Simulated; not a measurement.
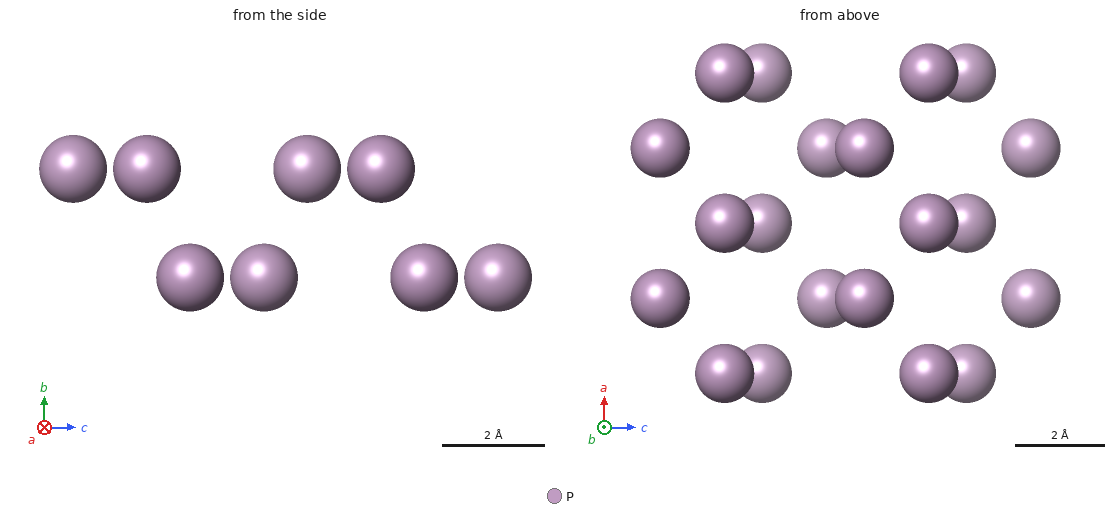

A spheres-only picture of a periodic sheet, seen from the side and from above. The surface normal points up in side views; the vacuum is left out. 2×2 cells are drawn in the plane, with atoms at the edges repeated.

The cell holds 4 P.

### How far does the slab extend along the normal?

About 2.2 Å from the lowest to the highest atom.

### State the number of planes and their content from above.

Two planes: P / P.

Its origin is a structure listed in the Materials Project. The cell was then strained or its atoms displaced on purpose. An electronic-structure calculation with the program was run on it.

Cost: the r2SCAN single point behind this (4 atoms in its input) needed 26 s on one thread of AMD EPYC 7R43 (Zen 3), with a peak memory of 1.7 GiB. The host was shared, so the time is rough. The program was a development build.
